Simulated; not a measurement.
# Where H_i (antibonding, by N) puts its levels in the gap of GaN (F-43m)

Aim: at which Fermi levels does H_i (antibonding, by N) in GaN (F-43m) change its charge? The model is a cell of 54 host atoms with 1 H put in.

Program: an electronic-structure code. Level of theory: place-levels on r2SCAN runs: charge-transition levels and formation energies with image-charge correction and potential alignment at the atomic sites; PAW set soft_1. Results are calculated unless marked as measured.

### 1. The starting structure

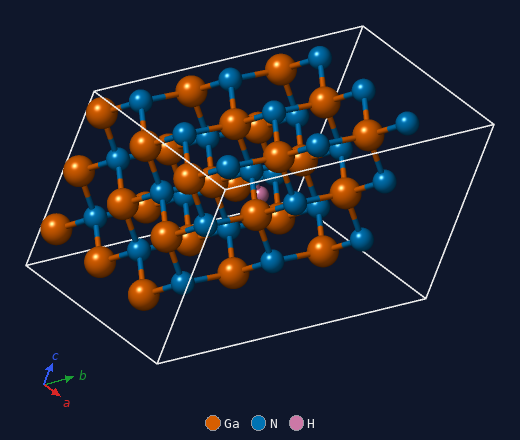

The starting structure, seen slightly off an axis (gallium orange, nitrogen blue, hydrogen pink).

The cell holds 55 atoms: 27 Ga, 27 N and 1 H. Its edges and angles: a = 9.399 Å, b = 9.399 Å, c = 9.399 Å, α = 60.0°, β = 60.0°, γ = 60.0°. It derives from GaN (space group F-43m). Nearest the centre at fractional (0.461, 0.461, 0.285): H55 at 0.00 Å, N28 at 1.01 Å, Ga27 at 1.85 Å, Ga33 at 1.85 Å, Ga45 at 1.85 Å, N26 at 2.38 Å, N44 at 2.38 Å, N32 at 2.38 Å.

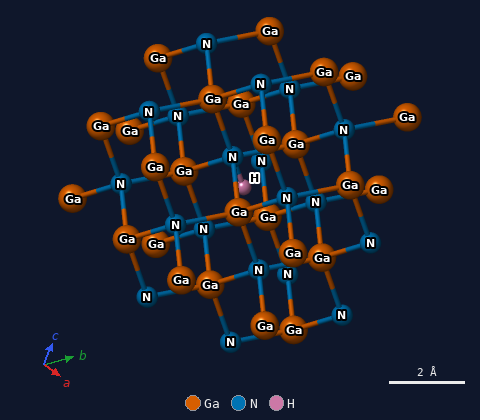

The atoms within 5 Å of the centre.

Structure file:

```xyz
55
Lattice="0.0000 6.6461 6.6461 6.6461 0.0000 6.6461 6.6461 6.6461 0.0000" Properties=species:S:1:pos:R:3 pbc="T T T"
Ga    0.0000    0.0000    0.0000
N     1.1077    1.1077    1.1077
Ga    2.2154    2.2154    0.0000
N     3.3230    3.3230    1.1077
Ga    4.4307    4.4307    0.0000
N     5.5384    5.5384    1.1077
Ga    2.2154    0.0000    2.2154
N     3.3230    1.1077    3.3230
Ga    4.4307    2.2154    2.2154
N     5.5384    3.3230    3.3230
Ga    6.6461    4.4307    2.2154
N     7.7538    5.5384    3.3230
Ga    4.4307    0.0000    4.4307
N     5.5384    1.1077    5.5384
Ga    6.6461    2.2154    4.4307
N     7.7538    3.3230    5.5384
Ga    8.8614    4.4307    4.4307
N     9.9691    5.5384    5.5384
Ga    0.0000    2.2154    2.2154
N     1.1077    3.3230    3.3230
Ga    2.2154    4.4307    2.2154
N     3.3230    5.5384    3.3230
Ga    4.4307    6.6461    2.2154
N     5.5384    7.7538    3.3230
Ga    2.2154    2.2154    4.4307
N     3.3230    3.3230    5.5384
Ga    4.4307    4.4307    4.4307
N     5.5384    5.5384    5.5384
Ga    6.6461    6.6461    4.4307
N     7.7538    7.7538    5.5384
Ga    4.4307    2.2154    6.6461
N     5.5384    3.3230    7.7538
Ga    6.6461    4.4307    6.6461
N     7.7538    5.5384    7.7538
Ga    8.8614    6.6461    6.6461
N     9.9691    7.7538    7.7538
Ga    0.0000    4.4307    4.4307
N     1.1077    5.5384    5.5384
Ga    2.2154    6.6461    4.4307
N     3.3230    7.7538    5.5384
Ga    4.4307    8.8614    4.4307
N     5.5384    9.9691    5.5384
Ga    2.2154    4.4307    6.6461
N     3.3230    5.5384    7.7538
Ga    4.4307    6.6461    6.6461
N     5.5384    7.7538    7.7538
Ga    6.6461    8.8614    6.6461
N     7.7538    9.9691    7.7538
Ga    4.4307    4.4307    8.8614
N     5.5384    5.5384    9.9691
Ga    6.6461    6.6461    8.8614
N     7.7538    7.7538    9.9691
Ga    8.8614    8.8614    8.8614
N     9.9691    9.9691    9.9691
H     4.9529    4.9529    6.1239
```

Screening for the image-charge correction: ε∞ = 6.00, ε0 = 10.56, computed on the host (DFPT, PBEsol, on the r2SCAN cell), and a cell off the functional's own equilibrium shifts the ionic part.

The relaxed host is scaled by −1.5 % along all axes; the dielectric constants are those of the unstrained host.

The cell's shortest repeat is 9.4 Å.

### 2. What was run first

A transition level is the Fermi level at which two charge states cost the same, so each charge needs its own total energy, at its own relaxed structure.

Random displacements of about 0.05 Å break the site symmetry at the start, so that the relaxation can reach a distorted minimum if there is one. Forces are taken on a 2×2×2 shifted mesh. The cell holds 1 electron more than the neutral one, with a uniform background that keeps it neutral on the whole.

The sampling was tested on the host first: at the k-points planned (1x1x1 shifted 0.25 0.25 0.25) its energy lies 0.068 eV an atom from the dense-mesh value, so the final energies take a denser sampling.

One of the inputs; charge, spin and start change from state to state.

File qm1.relax/input.yaml:

```yaml
crystal:
  lattice:
    - [0.0, 6.64608147, 6.64608147]
    - [6.64608147, 0.0, 6.64608147]
    - [6.64608147, 6.64608147, 0.0]
  atoms:
    - { symbol: Ga, position: [0.0, 0.0, 0.0] }
    - { symbol: "N", position: [0.08333333, 0.08333333, 0.08333333] }
    - { symbol: Ga, position: [0.0, 0.0, 0.33333333] }
    - { symbol: "N", position: [0.08333333, 0.08333333, 0.41666667] }
    - { symbol: Ga, position: [0.0, 0.0, 0.66666667] }
    - { symbol: "N", position: [0.08333333, 0.08333333, 0.75] }
    - { symbol: Ga, position: [0.0, 0.33333333, 0.0] }
    - { symbol: "N", position: [0.08333333, 0.41666667, 0.08333333] }
    - { symbol: Ga, position: [0.0, 0.33333333, 0.33333333] }
    - { symbol: "N", position: [0.08333333, 0.41666667, 0.41666667] }
    - { symbol: Ga, position: [0.0, 0.33333333, 0.66666667] }
    - { symbol: "N", position: [0.08333333, 0.41666667, 0.75] }
    - { symbol: Ga, position: [0.0, 0.66666667, 0.0] }
    - { symbol: "N", position: [0.08333333, 0.75, 0.08333333] }
    - { symbol: Ga, position: [0.0, 0.66666667, 0.33333333] }
    - { symbol: "N", position: [0.08333333, 0.75, 0.41666667] }
    - { symbol: Ga, position: [0.0, 0.66666667, 0.66666667] }
    - { symbol: "N", position: [0.08333333, 0.75, 0.75] }
    - { symbol: Ga, position: [0.33333333, 0.0, 0.0] }
    - { symbol: "N", position: [0.41666667, 0.08333333, 0.08333333] }
    - { symbol: Ga, position: [0.33333333, 0.0, 0.33333333] }
    - { symbol: "N", position: [0.41666667, 0.08333333, 0.41666667] }
    - { symbol: Ga, position: [0.33333333, 0.0, 0.66666667] }
    - { symbol: "N", position: [0.41666667, 0.08333333, 0.75] }
    - { symbol: Ga, position: [0.33333333, 0.33333333, 0.0] }
    - { symbol: "N", position: [0.41666667, 0.41666667, 0.08333333] }
    - { symbol: Ga, position: [0.33333333, 0.33333333, 0.33333333] }
    - { symbol: "N", position: [0.41666667, 0.41666667, 0.41666667] }
    - { symbol: Ga, position: [0.33333333, 0.33333333, 0.66666667] }
    - { symbol: "N", position: [0.41666667, 0.41666667, 0.75] }
    - { symbol: Ga, position: [0.33333333, 0.66666667, 0.0] }
    - { symbol: "N", position: [0.41666667, 0.75, 0.08333333] }
    - { symbol: Ga, position: [0.33333333, 0.66666667, 0.33333333] }
    - { symbol: "N", position: [0.41666667, 0.75, 0.41666667] }
    - { symbol: Ga, position: [0.33333333, 0.66666667, 0.66666667] }
    - { symbol: "N", position: [0.41666667, 0.75, 0.75] }
    - { symbol: Ga, position: [0.66666667, 0.0, 0.0] }
    - { symbol: "N", position: [0.75, 0.08333333, 0.08333333] }
    - { symbol: Ga, position: [0.66666667, 0.0, 0.33333333] }
    - { symbol: "N", position: [0.75, 0.08333333, 0.41666667] }
    - { symbol: Ga, position: [0.66666667, 0.0, 0.66666667] }
    - { symbol: "N", position: [0.75, 0.08333333, 0.75] }
    - { symbol: Ga, position: [0.66666667, 0.33333333, 0.0] }
    - { symbol: "N", position: [0.75, 0.41666667, 0.08333333] }
    - { symbol: Ga, position: [0.66666667, 0.33333333, 0.33333333] }
    - { symbol: "N", position: [0.75, 0.41666667, 0.41666667] }
    - { symbol: Ga, position: [0.66666667, 0.33333333, 0.66666667] }
    - { symbol: "N", position: [0.75, 0.41666667, 0.75] }
    - { symbol: Ga, position: [0.66666667, 0.66666667, 0.0] }
    - { symbol: "N", position: [0.75, 0.75, 0.08333333] }
    - { symbol: Ga, position: [0.66666667, 0.66666667, 0.33333333] }
    - { symbol: "N", position: [0.75, 0.75, 0.41666667] }
    - { symbol: Ga, position: [0.66666667, 0.66666667, 0.66666667] }
    - { symbol: "N", position: [0.75, 0.75, 0.75] }
    - { symbol: H, position: [0.460716, 0.460716, 0.284518] }
  host:
    repeats: [3, 3, 3]
    atoms:
      - { symbol: Ga, position: [0.0, 0.0, 0.0] }
      - { symbol: "N", position: [0.25, 0.25, 0.25] }
total_charge: -1
basis:
  ecutwfc: 500
  xc_grid: 2
hamiltonian:
  xc: r2scan
  pseudopotentials: { kind: paw, paw: { folder: soft_1 } }
kpoints:
  mp_grid: { grid: [2, 2, 2], shift: [0.5, 0.5, 0.5] }
scf:
  occupations: { method: fixed }
  max_iter: 100
output:
  forces: true
  charged_corrections:
    epsilon: 6.0
    static_epsilon: 10.56
    defect_position: [0.460716, 0.460716, 0.284518]
relax:
  f_tol: 0.02
  max_steps: 80
  random_displacement: { amplitude: 0.05, seed: 7828 }
checkpoint:
  write: "../qm1.relax.run"
  compress: false
  write_wavefunctions: true
  write_every: 100000
```

Started as:

```bash
$ dft run input.yaml --threads 4 --pin off --max-ram 7536MiB --backend cpu --events-out ev --progress --plain --runs-dir out
```

The run of this state that the levels use, under r2SCAN:

File qm1.point/input.yaml:

```yaml
crystal:
  checkpoint: "../qm1.relax.run"
  host: checkpoint
total_charge: -1
basis:
  ecutwfc: 500
  xc_grid: 2
hamiltonian:
  xc: r2scan
  pseudopotentials: { kind: paw, paw: { folder: soft_1 } }
kpoints:
  mp_grid: { grid: [2, 2, 2], shift: [0.5, 0.5, 0.5] }
scf:
  occupations: { method: fixed }
  max_iter: 100
output:
  forces: true
  eigenvalues: true
  charged_corrections:
    epsilon: 6.0
    static_epsilon: 10.56
    defect_position: [0.460716, 0.460716, 0.284518]
  eigenstates: { localisation: true }
  populations: true
  band_densities: [{ bands: [v1, v1] }, { bands: [c1, c1] }]
  write_density: true
  write_potential: true
  volumetric_format: npy
  elf: true
checkpoint:
  read: "../qm1.relax.run"
  write: "../qm1.point.run"
  compress: false
  write_wavefunctions: false
  write_every: 100000
```

Relaxations under r2SCAN at a 2×2×2 shifted mesh; times on 4 threads of Arm Neoverse V1, shared host:

```tsv
charge	moment (μB)	occupations	outcome	steps	largest displacement against the far atoms (Å)	time
−1	0	fixed	converged	11	0.86	9.7 min
0	1	fixed	converged	12	0.60	24 min
+1	0	fixed	converged	6	0.16	5.8 min
−1	2	fixed	converged	10	0.63	21 min
```

Single points under r2SCAN at a 2×2×2 shifted mesh; times on 4 threads of Arm Neoverse V1, shared host:

```tsv
charge	moment (μB)	occupations	outcome	time
−1	0	fixed	converged	59 s
0	1	fixed	converged	2.1 min
+1	0	fixed	converged	59 s
−1	2	fixed	converged	1.9 min
```

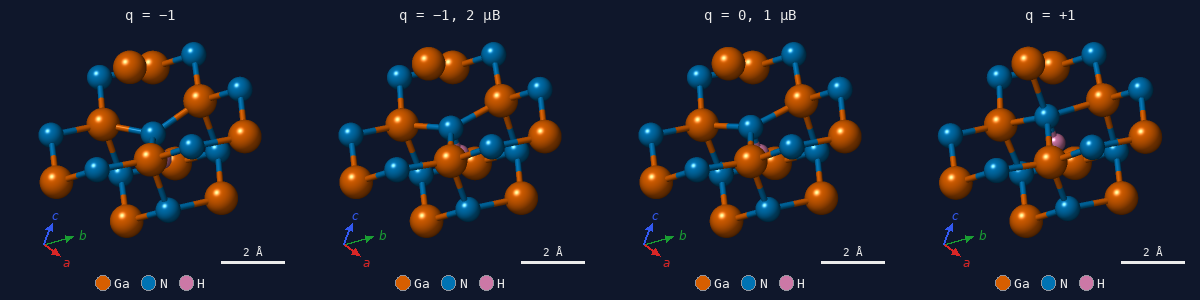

The structures near the centre after relaxation with r2SCAN, by charge. Bonds to atoms that aren't drawn are left out.

Distances (Å) from H55 to the nearest atoms after relaxation with r2SCAN:

```tsv
charge	moment (μB)	1.	2.	3.	4.	5.	6.
−1	0	N 1.00	N 2.01	N 2.01	N 2.01	Ga 2.23	Ga 2.23
−1	2	N 1.02	N 2.07	N 2.07	N 2.07	Ga 2.14	Ga 2.15
0	1	N 1.02	N 2.08	N 2.09	N 2.09	Ga 2.13	Ga 2.13
+1	0	N 1.03	Ga 2.03	Ga 2.03	Ga 2.03	N 2.27	N 2.27
```

### 3. Placing the levels, r2SCAN

A charged cell interacts with its images and the background, and its potential has another zero than the host's. place-levels removes the first by a point-charge model, screened by the static dielectric constant since the ions have relaxed around the charge, and the second by comparing potentials at atoms far from the defect.

The host is a run of the defect-free crystal in the same cutoffs, grids and k-points, so that basis and sampling errors cancel in part in the differences. The host is run in a cell of 2 atoms on a matching mesh. Its band edges are searched through the zone by a band path, so the gap is smaller than, or equal to, that on the mesh. Chemical potentials are energies per atom of H (H2 molecule), run with the same functional and cutoff.

File levels.point.yaml:

```yaml
host:
  run: host.point.run
states: [qm1.point.run, q0_M1.point.run, qp1.point.run, qm1_M2.point.run]
geometry_from:
  qm1.point.run: qm1.relax.run
  q0_M1.point.run: q0_M1.relax.run
  qp1.point.run: qp1.relax.run
  qm1_M2.point.run: qm1_M2.relax.run
  host.point.run: host.relax.run
chemical_potentials:
  H:
    energy: -15.945394
    dataset: "<sha256 of the dataset>"
epsilon: 6.0
static_epsilon: 10.56
vertical:
  - { from: qm1.point.run, to: qm1.point_neutral.run }
  - { from: qp1.point.run, to: qp1.point_neutral.run }
  - { from: qm1_M2.point.run, to: qm1_M2.point_neutral.run }
```

Started as:

```bash
$ dft place-levels levels.point.yaml -- --threads 4 --pin off --max-ram 7536MiB
```

Numbers of over 12 decimals in the logs are rounded to 6 here.

Log:

```text
[... repeated set-up lines and file paths are left out, and long positions are rounded to six places ...]
(+1/0) 3.309 eV above the valence edge (+3.382 eV without the band-filling correction), in the conduction band; not on the lower envelope
(0/-1) 3.121 eV above the valence edge (+3.496 eV without the band-filling correction), in the conduction band; not on the lower envelope
(+1/-1) 3.215 eV above the valence edge (+3.439 eV without the band-filling correction), in the conduction band: charges between them are lowest nowhere
formation energy of charge +1: +0.349 eV with the Fermi level at the valence edge
formation energy of charge 0: +3.658 eV with the Fermi level at the valence edge
formation energy of charge -1: +6.779 eV with the Fermi level at the valence edge
vertical -1 to 0: no energy, since no alignment is typed
  the change from vertical[0].from (qm1.point.run) to vertical[0].to (qm1.point_neutral.run): by its potential at epsilon 6 it stands at 0.381 0.380 0.573, with an rms radius of about 1.7 Å (0.8 0.8 1.3 Å across the planes of the cell's vectors); [...]
vertical +1 to 0: no energy, since no alignment is typed
  the change from vertical[1].from (qp1.point.run) to vertical[1].to (qp1.point_neutral.run): by its potential at epsilon 6 it stands at 0.370 0.369 0.646, with an rms radius of about 4.9 Å (2.5 2.5 3.4 Å across the planes of the cell's vectors); [...]
vertical -1 to 0: no energy, since no alignment is typed
  the change from vertical[2].from (qm1_M2.point.run) to vertical[2].to (qm1_M2.point_neutral.run): by its potential at epsilon 6 it stands at 0.341 0.341 0.481, with an rms radius of about 4.8 Å (2.8 2.8 2.6 Å across the planes of the cell's vectors); [...]
  edges by r2scan, gap 2.473 eV; the host is sampled to repeats of 18.80 Å
  the defect's cells are sampled to repeats of 18.80 Å, like sampling
  charge +1: -112787.1138 eV with its correction of +0.277 eV, at epsilon 10.56, aligned at sites: +0.0414 eV, mean over 16 atomic sites at or beyond 4.70 Å from the defect at [0.4607, 0.4607, 0.2845], with +0.000000 for the charge's moments and without [...]
  charge 0: +0.000 eV for its dipole among its images, +0.000 omitted
  charge -1: -112759.9206 eV with its correction of +0.220 eV, at epsilon 10.56, aligned at sites: +0.0152 eV, mean over 16 atomic sites at or beyond 4.70 Å from the defect at [0.4607, 0.4607, 0.2845], with +0.000000 for the charge's moments and without [...]
  charge -1: states[3] (qm1_M2.point.run) stands 0.541 eV higher, with a moment of 2.00 μB against 0.00
  of states[2] (qp1.point.run): it parts from the run at its places by a charge that spreads by about 3.4 Å along one vector (1.3 Å or more is wide), by its potential at epsilon 6, taken for that of held ions (one typed too small widens it), where the cell [...]
  of states[1] (q0_M1.point.run): a band-filling correction moves a carrier to the host's band edge, which changes its energy by -0.073 eV; stability_check_not_made
  of states[0] (qm1.point.run): a band-filling correction moves a carrier to the host's band edge, which changes its energy by -0.448 eV; its displacements don't fall off away from the defect: farther atoms stand 0.01 Å off the host's places. [...]
  of states[3] (qm1_M2.point.run): it parts from the run at its places by a charge that spreads by about 2.8 Å along one vector (1.3 Å or more is wide), by its potential at epsilon 6, taken for that of held ions (one typed too small widens it), where the cell [...]
  of vertical[0].from (qm1.point.run): its displacements don't fall off away from the defect: farther atoms stand 0.01 Å off the host's places. [...]
  of vertical[0].to (qm1.point_neutral.run): its displacements don't fall off away from the defect: farther atoms stand 0.01 Å off the host's places. [...]
  of vertical[1].from (qp1.point.run): it parts from the run at its places by a charge that spreads by about 3.4 Å along one vector (1.3 Å or more is wide), by its potential at epsilon 6, taken for that of held ions (one typed too small widens it), where the [...]
  of vertical[1].to (qp1.point_neutral.run): stability_check_not_made
  of vertical[2].from (qm1_M2.point.run): its moments are held at its close (magnetization.spin_locking), by a field of 0.157 eV a Bohr magneton, and its energy and levels are of the state that this holds: a run that lets them go can end lower; [...]
  of vertical[2].to (qm1_M2.point_neutral.run): stability_check_not_made
```

Wall time 0.45 s (4 threads of Arm Neoverse V1, shared host).

Levels between the charges placed, in eV above the valence top:

```tsv
	gap (eV)	(+1/0)	(0/−1)
r2SCAN	2.47	3.31	3.12
```

Corrections by state:

```tsv
charge	moment (μB)	image terms and alignment (eV)	band filling (eV)	ε used	over the lowest of its charge, as the program ranks them, band filling apart (eV)
+1	0.0	0.277	-	10.56	0.000
0	1.0	0.000	-0.073	-	0.000
−1	0.0	0.220	-0.448	10.56	0.000
−1	2.0	0.141	-	10.56	0.541
```

The charged structures listed were also run neutral, and place-levels reads from each pair, by the potential or the spins, how wide the charge is by which they differ; that can be the carrier of either run.

```tsv
charge	rms radius (Å)	spread where it is widest against the cell (Å)	wide from (Å)	reading
+1	4.9	3.39	1.33	wide
−1	1.7	1.26	1.33	narrow
```

The neutral runs of these pairs need not share the spin of the lowest neutral state, and very wide values only mean spread over the cell.

From the program's caveats on the states, each cut to its opening words:

- charge +1: it parts from the run at its places by a charge that spreads by about 3.4 Å along one vector (1.3 Å or more is wide), by its potential at epsilon 6, taken for [...]
- charge 0 (1 μB): a band-filling correction moves a carrier to the host's band edge, which changes its energy by -0.073 eV
- charge 0 (1 μB), −1 (2 μB): flagged: stability check not made
- charge −1: a band-filling correction moves a carrier to the host's band edge, which changes its energy by -0.448 eV
- charge −1: its displacements don't fall off away from the defect: farther atoms stand 0.01 Å off the host's places
- charge −1 (2 μB): it parts from the run at its places by a charge that spreads by about 2.8 Å along one vector (1.3 Å or more is wide), by its potential at epsilon 6, taken for [...]
- charge −1 (2 μB): its moments are held at its close (magnetization.spin_locking), by a field of 0.157 eV a Bohr magneton, and its energy and levels are of the state that this [...]

The host's formation energy from the elements is -0.631 eV per atom at this strain; it sets how far the chemical potentials can move.

Limit set by the element alone; other compounds of these elements are not counted. Chemical potentials from the elements' reference states: Ga 0.00 eV, N -1.26 eV, H 0.00 eV. Formation energies (Ga-rich), with the Fermi level at the valence top and at the conduction bottom (gap 2.47 eV):

```tsv
charge	at valence top (eV)	at conduction bottom (eV)	correction included (eV)
+1	0.35	2.82	0.28
0	3.66	3.66	-0.07
−1	6.78	4.31	-0.23
```

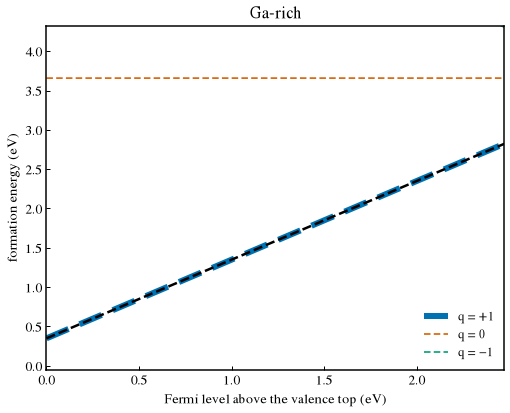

Formation energy against Fermi level; the thick line follows the lowest charge state.

Limit set by the element alone; other compounds of these elements are not counted. Chemical potentials from the elements' reference states: N 0.00 eV, Ga -1.26 eV, H 0.00 eV. Formation energy by charge state (N-rich; gap 2.47 eV):

```tsv
charge	at valence top (eV)	at conduction bottom (eV)	correction included (eV)
+1	0.35	2.82	0.28
0	3.66	3.66	-0.07
−1	6.78	4.31	-0.23
```

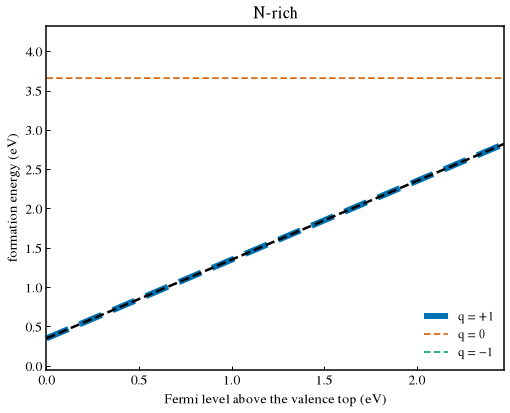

Formation energy against Fermi level; the thick line follows the lowest charge state.

### 4. What came out

* gap of the host: 2.47 eV (r2SCAN)
* level (plus 1/0): 3.31 eV above the valence top, past the conduction bottom, not a change between lowest states (3.38 eV above the valence top without the band-filling term)
* level (0/minus 1): 3.12 eV above the valence top, past the conduction bottom, not a change between lowest states (3.50 eV above the valence top without the band-filling term)
* lowest of the charges placed, just above the valence top (0.02 eV): +1
* lowest of the charges placed, just below the conduction bottom (0.02 eV): +1
* lowest formation energy at mid-gap of the charges run, Ga-rich: 1.59 eV
* lowest formation energy at mid-gap of the charges run, N-rich: 1.59 eV

In words: Of the charges placed (−1, 0 and +1), +1 is the lowest from 0.02 eV above the valence top to 0.02 eV below the conduction bottom, a gap of 2.47 eV. Charges above +1 were not placed, so these runs say nothing of levels that involve them. States placed: +1 at 0 μB; 0 at 1 μB; −1 at 0 μB and 2 μB. Other spin states or structures, where not listed, weren't placed. The program finds carriers beyond a band edge of the host and adds a band-filling term at charge −1 (-0.45 eV) and 0 (-0.07 eV); steps to such a charge show no bound level, and a defect level inside a band would be read the same way. At charge −1 the atom put in ends up to 0.8 Å from its starting place, so the name tells the start alone and the levels can join different sites. H is taken at its element; compounds, which aren't counted here, bound the chemical potentials and would shift these formation energies. What this leaves open: r2SCAN makes the gap too small and tends to spread out bound carriers; where a gas molecule sets a chemical potential or the host's formation energy, its binding is uncorrected.

[Logs are printed without paths, hosts, clocks, repeated set-up lines and the standing remarks that a program may print on its own settings, such as how far it seeks lower states.]

[Hosts, paths, dates, database ids (printed as entryN), source tags and the programs' standing remarks are cut or masked in the printed files.]

[Where a table of states has a column of steps, it counts the stored structures, which are thinned; the runs took as many ionic steps or more.]

[A defect's name tells the site on which it was built; relaxed atoms can leave that site.]

[For some hosts the program warned that the k-mesh of the response run may be too coarse for force constants and the static dielectric constant; such warnings are not shown here.]
